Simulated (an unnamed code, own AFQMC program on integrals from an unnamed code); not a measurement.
# WSiH₂ (septet): AFQMC on the coupled-cluster ladder at scale of all distances = 1.476, def2-SVP

Aim: compute WSiH₂ (septet) with auxiliary-field quantum Monte Carlo on the same integrals as coupled cluster, and set the energies side by side.

Computed with the unnamed code, Gaussian basis, and an in-house AFQMC program on its integrals; all values are calculated. Level: def2-SVP, frozen cores.

The runs, in order: CCSD(T) on UHF; PBE (unrestricted); CCSDT(Q) on UHF; r2SCAN (unrestricted); PBE0 (unrestricted); B3LYP (unrestricted); wB97M-V (unrestricted); B2PLYP (unrestricted); Phaseless AFQMC, CISD trial on UHF; CCSD(T) on ROHF; CCSDT(Q) on ROHF; Phaseless AFQMC, CISD trial on ROHF.

2 further runs of the same task are left out: 2 that didn't finish.

**1. What is computed**

The geometry derives from a PBE0/def2-TZVP stationary point (not a proven minimum). All distances are scaled together. No spin-orbit coupling is included. Elements past krypton take def2 core potentials.

4 atoms, charge 0, spin multiplicity 7.

Atoms are counted from 1 here; the program's logs count them from 0.

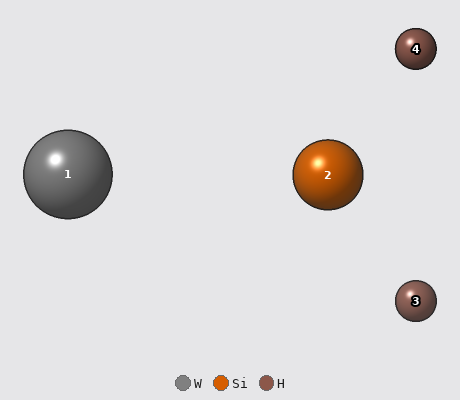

The structure; tungsten grey, silicon orange, hydrogen brown; atoms are numbered from 1 in the order of the file.

**2. CCSD(T) on UHF**

Input file in.yaml:

```yaml
crystal:
  periodic: [false, false, false]
  atoms:
    - {symbol: W, position_ang: [0.000000, 0.000000, 0.534117]}
    - {symbol: Si, position_ang: [0.000000, 0.000000, -3.178028]}
    - {symbol: H, position_ang: [0.000000, -1.805152, -4.432555]}
    - {symbol: H, position_ang: [0.000000, 1.805152, -4.432555]}
basis:
  gaussian: {orbitals: def2-SVP}
magnetization: {spin_polarized: true, initial_magnetization: 6}
correlation: {method: ccsd_t, electrons: outside_noble_gas, hamiltonian_folder: ham}
```

Launch:

```console
> dft run in.yaml --threads 1 --pin off --events-out ev --progress --plain --max-ram 15360MiB --backend cuda --devices 0, --max-vram 18GiB
```

The program printed, cut to the lines that bear on the results:

```text
Functional definition: HF
  name "HF"
  cite "Fock, Z. Phys. 61, 126 (1930) doi:10.1007/BF01340294"
  parent pbe
[...]
585 factors; integrals over basis functions are off by at most 1.0e-3 eV
[...]
mean field -9691.51464959 eV, -356.1565942280 hartree, gradient 2.8e-6 eV, S^2 12.692609; 38 other end points of the search recorded, 0 dependent functions left out
determinant -9691.51464959 eV, -356.1565942280 hartree, with singles and doubles -9696.54084811 eV, -356.3413036167 hartree
determinant -9691.40642744 eV, -356.1526171371 hartree, with singles and doubles -9696.38153933 eV, -356.3354491268 hartree
determinant -9691.37188988 eV, -356.1513479053 hartree, with singles and doubles -9696.54936870 eV, -356.3416167425 hartree
determinant -9691.36404630 eV, -356.1510596590 hartree, with singles and doubles -9696.57368340 eV, -356.3425102913 hartree
determinant -9691.35791382 eV, -356.1508342947 hartree, with singles and doubles -9696.52788241 eV, -356.3408271360 hartree
determinant -9691.35658833 eV, -356.1507855837 hartree, with singles and doubles -9696.55718729 eV, -356.3419040705 hartree
determinant -9691.25699266 eV, -356.1471255103 hartree, with singles and doubles -9695.69649195 eV, -356.3102741001 hartree
determinant -9690.98379318 eV, -356.1370856148 hartree, with singles and doubles -9695.33270973 eV, -356.2969053502 hartree
[...]
determinant -9688.66759837 eV, -356.0519670252 hartree, with singles and doubles -9693.30956328 eV, -356.2225560892 hartree
determinant -9691.51464959 eV, -356.1565942280 hartree, with singles and doubles -9696.56649971 eV, -356.3422462955 hartree
determinant -9691.40642744 eV, -356.1526171371 hartree, with singles and doubles -9696.54906175 eV, -356.3416054623 hartree
determinant -9691.37188988 eV, -356.1513479053 hartree, with singles and doubles -9696.58623305 eV, -356.3429714825 hartree
determinant -9691.36404630 eV, -356.1510596590 hartree, with singles and doubles -9696.58629989 eV, -356.3429739387 hartree
determinant -9691.35791382 eV, -356.1508342947 hartree, with singles and doubles -9696.55066098 eV, -356.3416642328 hartree
determinant -9691.35658833 eV, -356.1507855837 hartree, with singles and doubles -9696.59351303 eV, -356.3432390166 hartree
determinant -9691.25918789 eV, -356.1472061836 hartree, with singles and doubles -9696.54414982 eV, -356.3414249522 hartree
determinant -9691.25918789 eV, -356.1472061836 hartree, with singles and doubles -9696.60598239 eV, -356.3436972574 hartree
9 core orbitals not correlated: weight in the atoms' cores, before any rotation towards them, 0.999 or more for the frozen orbitals, at most 0.000 for the correlated occupied ones
reference -9691.51464959 eV, -356.1565942280 hartree; 9, 3 occupied and 42, 48 virtual orbitals, 585 factors
second order -3.50698517 eV of doubles, -0.00000000 eV of singles
cycle   1  -5.05184934 eV  change    7.8e-7 eV  update   4.0e-6
perturbative correction -0.17330606 eV, -0.0063688803 hartree
Total energy: -9696.73980500 eV, -356.3486151473 hartree
```

Run time: 12 s. Hardware: 1 × NVIDIA H100 80GB HBM3 with 1 thread of AMD EPYC 7R13 (Zen 3), shared host; peak host memory 1.6 GiB.

From the report: ⟨S²⟩ of the determinant 12.693 (pure septet: 12.00); correlation -5.2252 eV; T1 0.079; largest double amplitude 0.08. The determinant is far from a pure spin state, so its energy mixes those of several spin states (harmless only where they are near-degenerate, as at dissociation).

This run also writes the integrals to the folder ham.

**3. PBE (unrestricted)**

in.yaml: that of step 2 with these lines changed.

```diff
@@ -10,2 +10,3 @@
 magnetization: {spin_polarized: true, initial_magnetization: 6}
-correlation: {method: ccsd_t, electrons: outside_noble_gas, hamiltonian_folder: ham}
+hamiltonian: {xc: {name: PBE}}
+output: {orbitals: {seedname: orbitals}}
```

Launch:

```console
> dft run in.yaml --threads 1 --pin off --events-out ev --progress --plain --max-ram 5120MiB --backend cpu
```

The program printed, cut to the lines that bear on the results:

```text
Functional definition: PBE
  name "PBE"
  cite "Perdew, Burke & Ernzerhof, Phys. Rev. Lett. 77, 3865 (1996) doi:10.1103/PhysRevLett.77.3865"
  parent pbe
[...]
619 factors; their error is unknown
[...]
mean field -9720.89678859 eV, -357.2363679202 hartree, gradient 1.6e-6 eV, S^2 12.009629; 15 other end points of the search recorded, 0 dependent functions left out
reference -9720.89683528 eV, -357.2363696359 hartree; 18, 12 occupied and 42, 48 virtual orbitals, 619 factors
Total energy: -9720.89683528 eV, -357.2363696359 hartree
```

Wall time 12 s (1 thread of AMD EPYC 7R13 (Zen 3), shared host); peak memory 1.6 GiB.

From the report: ⟨S²⟩ of the determinant 12.010 (pure septet: 12.00).

**4. CCSDT(Q) on UHF**

in.yaml: that of step 3 with these lines changed.

```diff
@@ -10,3 +10,2 @@
 magnetization: {spin_polarized: true, initial_magnetization: 6}
-hamiltonian: {xc: {name: PBE}}
-output: {orbitals: {seedname: orbitals}}
+correlation: {method: ccsdt_q, electrons: outside_noble_gas}
```

Launch:

```console
> dft run in.yaml --threads 1 --pin off --events-out ev --progress --plain --max-ram 15360MiB --backend cuda --devices 0, --max-vram 18GiB
```

The program printed, cut to the lines that bear on the results:

```text
Functional definition: HF
  name "HF"
  cite "Fock, Z. Phys. 61, 126 (1930) doi:10.1007/BF01340294"
  parent pbe
[...]
1012 factors; integrals over basis functions are off by at most 1.2e-7 eV
[...]
mean field -9691.51467221 eV, -356.1565950590 hartree, gradient 2.8e-6 eV, S^2 12.692600; 38 other end points of the search recorded, 0 dependent functions left out
determinant -9691.51467221 eV, -356.1565950590 hartree, with singles and doubles -9696.54086192 eV, -356.3413041242 hartree
determinant -9691.40649517 eV, -356.1526196264 hartree, with singles and doubles -9696.38154841 eV, -356.3354494608 hartree
determinant -9691.36410422 eV, -356.1510617875 hartree, with singles and doubles -9696.57369214 eV, -356.3425106123 hartree
determinant -9691.35797828 eV, -356.1508366635 hartree, with singles and doubles -9696.52789812 eV, -356.3408277131 hartree
[...]
determinant -9691.35797828 eV, -356.1508366635 hartree, with singles and doubles -9696.55067698 eV, -356.3416648209 hartree
determinant -9691.25923534 eV, -356.1472079271 hartree, with singles and doubles -9696.54416195 eV, -356.3414253980 hartree
determinant -9691.25923534 eV, -356.1472079271 hartree, with singles and doubles -9696.60599612 eV, -356.3436977617 hartree
9 core orbitals not correlated: weight in the atoms' cores, before any rotation towards them, 0.999 or more for the frozen orbitals, at most 0.000 for the correlated occupied ones
reference -9691.51467221 eV, -356.1565950590 hartree; 9, 3 occupied and 42, 48 virtual orbitals, 1012 factors
second order -3.50698520 eV of doubles, -0.00000000 eV of singles
cycle   1  -4.18655154 eV  change   -6.8e-1 eV  update   1.0e-1
[...]
cycle  29  -5.30618604 eV  change    1.1e-7 eV  update   1.4e-6
perturbative correction -0.01086560 eV, -0.0003993035 hartree
Total energy: -9696.83172385 eV, -356.3519931029 hartree
```

Run time: 14 s. Hardware: 1 × NVIDIA H100 80GB HBM3 with 1 thread of AMD EPYC 7R13 (Zen 3), shared host; peak host memory 1.6 GiB.

From the report: ⟨S²⟩ of the determinant 12.693 (pure septet: 12.00); correlation -5.3171 eV; T1 0.090; largest double amplitude 0.09. The determinant is far from a pure spin state, so its energy mixes those of several spin states (harmless only where they are near-degenerate, as at dissociation).

**5. r2SCAN (unrestricted)**

in.yaml: that of step 4 with these lines changed.

```diff
@@ -10,2 +10,2 @@
 magnetization: {spin_polarized: true, initial_magnetization: 6}
-correlation: {method: ccsdt_q, electrons: outside_noble_gas}
+hamiltonian: {xc: {name: r2SCAN}}
```

Launch:

```console
> dft run in.yaml --threads 1 --pin off --events-out ev --progress --plain --max-ram 5120MiB --backend cpu
```

The program printed, cut to the lines that bear on the results:

```text
Functional definition: r2SCAN
  name "r2SCAN"
  cite "Furness, Kaplan, Ning, Perdew & Sun, J. Phys. Chem. Lett. 11, 8208 (2020) doi:10.1021/acs.jpclett.0c02405"
  cite "Furness, Kaplan, Ning, Perdew & Sun, J. Phys. Chem. Lett. 11, 9248 (2020) doi:10.1021/acs.jpclett.0c03077"
  parent r2scan
[...]
619 factors; their error is unknown
[...]
mean field -9724.33024913 eV, -357.3625452679 hartree, gradient 5.1e-6 eV, S^2 12.034002; 15 other end points of the search recorded, 0 dependent functions left out
reference -9724.33026847 eV, -357.3625459783 hartree; 18, 12 occupied and 42, 48 virtual orbitals, 619 factors
Total energy: -9724.33026847 eV, -357.3625459783 hartree
```

It took 26 s on 1 thread of AMD EPYC 7R13 (Zen 3), shared host; peak memory 1.6 GiB.

From the report: ⟨S²⟩ of the determinant 12.034 (pure septet: 12.00).

**6. PBE0 (unrestricted)**

in.yaml: that of step 5 with these lines changed.

```diff
@@ -10,2 +10,3 @@
 magnetization: {spin_polarized: true, initial_magnetization: 6}
-hamiltonian: {xc: {name: r2SCAN}}
+hamiltonian: {xc: {name: PBE0}}
+output: {orbitals: {seedname: orbitals}}
```

Same command.

The program printed, cut to the lines that bear on the results:

```text
Functional definition: PBE0
  name "PBE0"
  cite "Adamo & Barone, J. Chem. Phys. 110, 6158 (1999) doi:10.1063/1.478522"
  cite "Perdew, Burke & Ernzerhof, Phys. Rev. Lett. 77, 3865 (1996) doi:10.1103/PhysRevLett.77.3865"
  parent pbe
[...]
585 factors; integrals over basis functions are off by at most 1.0e-3 eV
[...]
mean field -9720.21143344 eV, -357.2111815831 hartree, gradient 4.9e-6 eV, S^2 12.029290; 7 other end points of the search recorded, 0 dependent functions left out
reference -9720.21146927 eV, -357.2111828998 hartree; 18, 12 occupied and 42, 48 virtual orbitals, 585 factors
Total energy: -9720.21146927 eV, -357.2111828998 hartree
```

Run time: 7 s. Hardware: 1 thread of AMD EPYC 7R13 (Zen 3), shared host; peak memory 1.6 GiB.

From the report: ⟨S²⟩ of the determinant 12.029 (pure septet: 12.00).

**7. B3LYP (unrestricted)**

in.yaml: that of step 6 with these lines changed.

```diff
@@ -10,3 +10,2 @@
 magnetization: {spin_polarized: true, initial_magnetization: 6}
-hamiltonian: {xc: {name: PBE0}}
-output: {orbitals: {seedname: orbitals}}
+hamiltonian: {xc: {name: B3LYP}}
```

Launched as before.

The program printed, cut to the lines that bear on the results:

```text
Functional definition: B3LYP
  name "B3LYP"
  cite "Stephens, Devlin, Chabalowski & Frisch, J. Phys. Chem. 98, 11623 (1994) doi:10.1021/j100096a001"
  cite "Becke, Phys. Rev. A 38, 3098 (1988) doi:10.1103/PhysRevA.38.3098"
  cite "Lee, Yang & Parr, Phys. Rev. B 37, 785 (1988) doi:10.1103/PhysRevB.37.785"
  cite "Vosko, Wilk & Nusair, Can. J. Phys. 58, 1200 (1980) doi:10.1139/p80-159"
[...]
585 factors; integrals over basis functions are off by at most 1.0e-3 eV
[...]
mean field -9724.96333678 eV, -357.3858108097 hartree, gradient 6.6e-6 eV, S^2 12.027021; 13 other end points of the search recorded, 0 dependent functions left out
reference -9724.96360662 eV, -357.3858207263 hartree; 18, 12 occupied and 42, 48 virtual orbitals, 585 factors
Total energy: -9724.96360662 eV, -357.3858207263 hartree
```

Run time: 15 s. Hardware: 1 thread of AMD EPYC 7R13 (Zen 3), shared host; peak memory 1.6 GiB.

From the report: ⟨S²⟩ of the determinant 12.027 (pure septet: 12.00).

**8. wB97M-V (unrestricted)**

in.yaml: that of step 7 with these lines changed.

```diff
@@ -10,2 +10,3 @@
 magnetization: {spin_polarized: true, initial_magnetization: 6}
-hamiltonian: {xc: {name: B3LYP}}
+hamiltonian: {xc: {name: wB97M-V}}
+output: {orbitals: {seedname: orbitals}}
```

Launched as before.

The program printed, cut to the lines that bear on the results:

```text
Functional definition: wB97M-V
  name "wB97M-V"
  cite "Mardirossian & Head-Gordon, J. Chem. Phys. 144, 214110 (2016) doi:10.1063/1.4952647"
  cite "Becke, J. Chem. Phys. 107, 8554 (1997) doi:10.1063/1.475007"
  cite "Vydrov & Van Voorhis, J. Chem. Phys. 133, 244103 (2010) doi:10.1063/1.3521275"
  # Of w^i u^j: cxij and so on, Table III.
[...]
  gx(w, u) = 1 - cx + cx01*u + cx10*w
  gss(w, u) = css00 + css04*u^4 + css10*w + css20*w^2 + css43*w^4*u^3
  gos(w, u) = cos00 + cos10*w + (cos20 + cos21*u)*w^2 + (cos60 + cos61*u)*w^6
[...]
      + integral(e_c_pw_mod_opposite_spin*gos(b97_w_opposite, b97_u_opposite)) + vv10(b, c)
585 factors; integrals over basis functions are off by at most 1.0e-3 eV
189 factors; integrals over basis functions are off by at most 7.4e-4 eV
[...]
mean field -9720.19064449 eV, -357.2104176031 hartree, gradient 3.6e-5 eV, S^2 12.018820; 3 other end points of the search recorded, 0 dependent functions left out
reference -9720.19069038 eV, -357.2104192896 hartree; 18, 12 occupied and 42, 48 virtual orbitals, 585 factors
Total energy: -9720.19069038 eV, -357.2104192896 hartree
```

Run time: 16 s. Hardware: 1 thread of AMD EPYC 7R13 (Zen 3), shared host; peak memory 1.6 GiB.

From the report: ⟨S²⟩ of the determinant 12.019 (pure septet: 12.00).

**9. B2PLYP (unrestricted)**

in.yaml: that of step 8 with these lines changed.

```diff
@@ -10,3 +10,3 @@
 magnetization: {spin_polarized: true, initial_magnetization: 6}
-hamiltonian: {xc: {name: wB97M-V}}
-output: {orbitals: {seedname: orbitals}}
+hamiltonian: {xc: {name: B2PLYP}}
+correlation: {electrons: outside_noble_gas}
```

Same command.

The program printed, cut to the lines that bear on the results:

```text
Functional definition: B2PLYP
  name "B2PLYP"
  cite "Grimme, J. Chem. Phys. 124, 034108 (2006) doi:10.1063/1.2148954"
  cite "Becke, Phys. Rev. A 38, 3098 (1988) doi:10.1103/PhysRevA.38.3098"
  cite "Lee, Yang & Parr, Phys. Rev. B 37, 785 (1988) doi:10.1103/PhysRevB.37.785"
[...]
585 factors; integrals over basis functions are off by at most 1.0e-3 eV
[...]
mean field -9712.84165610 eV, -356.9403472610 hartree, gradient 6.2e-6 eV, S^2 12.169132; 9 other end points of the search recorded, 0 dependent functions left out
9 core orbitals not correlated: weight in the atoms' cores, before any rotation towards them, 1.000 or more for the frozen orbitals, at most 0.000 for the correlated occupied ones
reference -9712.84182813 eV, -356.9403535830 hartree; 9, 3 occupied and 42, 48 virtual orbitals, 585 factors
second order -5.16927985 eV of doubles, -0.00000000 eV of singles
Total energy: -9714.23753369 eV, -356.9916448163 hartree
```

Wall time 13 s (1 thread of AMD EPYC 7R13 (Zen 3), shared host); peak memory 1.6 GiB.

From the report: ⟨S²⟩ of the determinant 12.169 (pure septet: 12.00).

**10. Phaseless AFQMC, CISD trial on UHF**

It reads the integrals that the CCSD(T) run on this determinant wrote.

Launch:

```console
> afqmc ham --method phaseless --trial cisd --walkers 4000 --populations 20 --least-time 60 --time-step 0.005 --steps-per-block 50 --equilibration-blocks 40 --max-blocks 4000 --target-error 0.00042 --factor-cut 1e-05 --start spin_pure --seed 9866 --release-times 0.24,0.6,1.2,2,3,4.2 --release-step 0.04 --release-every 3 --taylor-order 6
```

The program printed:

```text
orbitals 51  electrons 9 3  factors 381 of 585
reference energy -356.15659423 Eh
CCSD correlation -0.18565214 Eh in 19 cycles, weight of the determinant in the CISD state 0.6994
energy of the start -356.307758 Eh
 block  time / (1/Eh)  mean weight  energy / Eh
     1     0.250  1.0002  -356.318073
     2     0.500  1.0002  -356.326116
     3     0.750  1.0003  -356.331387
     4     1.000  1.0001  -356.335895
     5     1.250  1.0003  -356.338274
     6     1.500  1.0000  -356.341068
     7     1.750  1.0000  -356.343175
     8     2.000  1.0000  -356.344810
     9     2.250  1.0003  -356.345575
    10     2.500  0.9998  -356.345885
    11     2.750  1.0002  -356.346785
    13     3.250  1.0000  -356.347869
    15     3.750  0.9999  -356.348816
    17     4.250  1.0000  -356.349403
    19     4.750  0.9997  -356.349139
    21     5.250  1.0002  -356.348546
    23     5.750  0.9998  -356.348280
    25     6.250  1.0000  -356.349201
    27     6.750  0.9997  -356.350132
    29     7.250  0.9999  -356.349355
    31     7.750  1.0001  -356.350923
    33     8.250  1.0000  -356.349338
    35     8.750  1.0000  -356.350309
    37     9.250  1.0001  -356.350246
    39     9.750  0.9996  -356.350315
    41    10.250  1.0001  -356.351136
    43    10.750  1.0000  -356.350562
    45    11.250  1.0003  -356.351036
    47    11.750  0.9999  -356.350312
    49    12.250  0.9997  -356.350381
    51    12.750  1.0000  -356.349159
    53    13.250  0.9998  -356.349554
    55    13.750  0.9999  -356.350320
    57    14.250  1.0000  -356.350714
    59    14.750  0.9998  -356.349657
    61    15.250  0.9998  -356.349479
    63    15.750  1.0004  -356.348771
    65    16.250  1.0001  -356.348969
    67    16.750  1.0001  -356.349682
    69    17.250  1.0002  -356.349503
    71    17.750  0.9994  -356.348474
    73    18.250  0.9999  -356.349667
    75    18.750  0.9998  -356.349310
    77    19.250  0.9997  -356.349276
    79    19.750  1.0001  -356.348768
    81    20.250  1.0002  -356.349003
    83    20.750  0.9999  -356.348622
    85    21.250  1.0004  -356.349271
    87    21.750  1.0000  -356.349669
    89    22.250  1.0002  -356.348967
error from the spread of 20 populations
released: time / (1/Eh)  energy / Eh  error  mean overlap
  0.24  -356.350137  0.000204  1.0001
  0.60  -356.350488  0.000174  1.0023
  1.20  -356.352238  0.001173  1.0023
  2.00  -356.351510  0.000237  1.0023
  3.00  -356.351262  0.000401  1.0046
  4.20  -356.351193  0.000954  0.9946
energy -356.349561 +/- 0.000166 Eh
```

Energy -9696.7655 ± 0.0045 eV. Caveats: constraint bias not in the error.

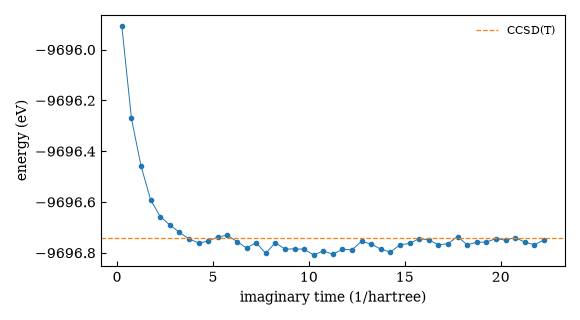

Block energies along the walk.

**11. CCSD(T) on ROHF**

in.yaml: that of step 9 with these lines changed.

```diff
@@ -9,4 +9,3 @@
   gaussian: {orbitals: def2-SVP}
-magnetization: {spin_polarized: true, initial_magnetization: 6}
-hamiltonian: {xc: {name: B2PLYP}}
-correlation: {electrons: outside_noble_gas}
+magnetization: {spin_polarized: false, initial_magnetization: 6}
+correlation: {method: ccsd_t, electrons: outside_noble_gas, hamiltonian_folder: ham}
```

Launch:

```console
> dft run in.yaml --threads 1 --pin off --events-out ev --progress --plain --max-ram 15360MiB --backend cuda --devices 0, --max-vram 18GiB
```

The program printed, cut to the lines that bear on the results:

```text
Functional definition: HF
  name "HF"
  cite "Fock, Z. Phys. 61, 126 (1930) doi:10.1007/BF01340294"
  parent pbe
[...]
585 factors; integrals over basis functions are off by at most 1.0e-3 eV
[...]
mean field -9691.08273743 eV, -356.1407217486 hartree, gradient 2.6e-6 eV, S^2 12.000000; 14 other end points of the search recorded, 0 dependent functions left out
[...]
determinant -9691.08273743 eV, -356.1407217486 hartree, with singles and doubles -9696.50424914 eV, -356.3399586292 hartree
determinant -9689.86469554 eV, -356.0959595348 hartree, with singles and doubles -9695.33559052 eV, -356.2970112170 hartree
determinant -9689.57918971 eV, -356.0854673892 hartree, with singles and doubles -9694.95797411 eV, -356.2831340701 hartree
determinant -9689.43471426 eV, -356.0801580142 hartree, with singles and doubles -9694.84934500 eV, -356.2791420237 hartree
determinant -9689.43450269 eV, -356.0801502393 hartree, with singles and doubles -9694.84968182 eV, -356.2791544017 hartree
determinant -9688.49747253 eV, -356.0457150159 hartree, with singles and doubles -9693.47616224 eV, -356.2286784883 hartree
unrestricted determinant -9691.51464959 eV, -356.1565942280 hartree, S^2 12.6926
9 core orbitals not correlated: weight in the atoms' cores, before any rotation towards them, 1.000 or more for the frozen orbitals, at most 0.000 for the correlated occupied ones
reference -9691.08273743 eV, -356.1407217486 hartree; 9, 3 occupied and 42, 48 virtual orbitals, 585 factors
second order -4.12696551 eV of doubles, -0.00658873 eV of singles
cycle   1  -5.42099238 eV  change    5.2e-4 eV  update   2.0e-3
[...]
cycle  10  -5.42159111 eV  change   -4.0e-6 eV  update   6.6e-6
perturbative correction -0.17041501 eV, -0.0062626363 hartree
Total energy: -9696.67474356 eV, -356.3462241835 hartree
```

Run time: 14 s. Hardware: 1 × NVIDIA H100 80GB HBM3 with 1 thread of AMD EPYC 7R13 (Zen 3), shared host; peak host memory 1.6 GiB.

From the report: correlation -5.5920 eV; T1 0.025; largest double amplitude 0.08.

This run also writes the integrals to the folder ham.

(Part 1 of 2 ends here.)
